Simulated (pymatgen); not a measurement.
# CaZn₃: X-ray and neutron lines compared

CaZn₃ (space group I4/mmm, No. 139), a = 4.966 Å and c = 6.233 Å (computed by DFT). Both patterns were computed from this one structure by kinematic theory, for Cu Kα radiation (1.5418 Å) and neutrons of 1.594 Å (nuclear scattering alone). The axis d doesn’t depend on the wavelength, so lines of the same planes stand at the same place.

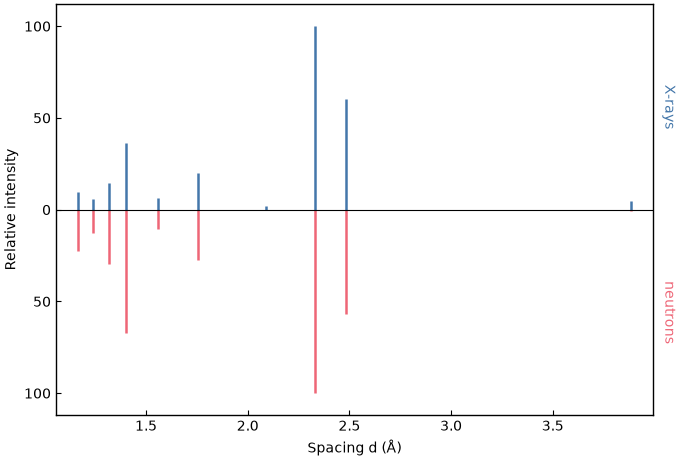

(112), at d = 2.331 Å, is the strongest line with both in the range shown. (312) goes from 36 % with X-rays to 67 % with neutrons. X-rays scatter from electrons, so Zn with 30 of them outweighs Ca with 20, and the atoms' scattering falls off towards small d. Neutrons scatter from nuclei, without such a fall-off, and with scattering lengths that have nothing to do with the number of electrons: 5.7 fm for Zn and 4.7 fm for Ca. The X-ray pattern was computed with the atoms at rest, the neutron pattern with B factors of 1.2 to 1.7 Å². Both patterns are scaled to their strongest line in the range shown; lines under about 2 % are missing. The structure is taken as given: this run doesn't tell whether it is the form that the compound takes at room conditions.

Wall times of the underlying runs (pymatgen, CaZn3), all on 1 thread of Arm Neoverse V2, shared host:

| run | wall time |
| --- | --- |
| X-ray powder pattern | 1.2 s |
| neutron powder pattern | 1.2 s |
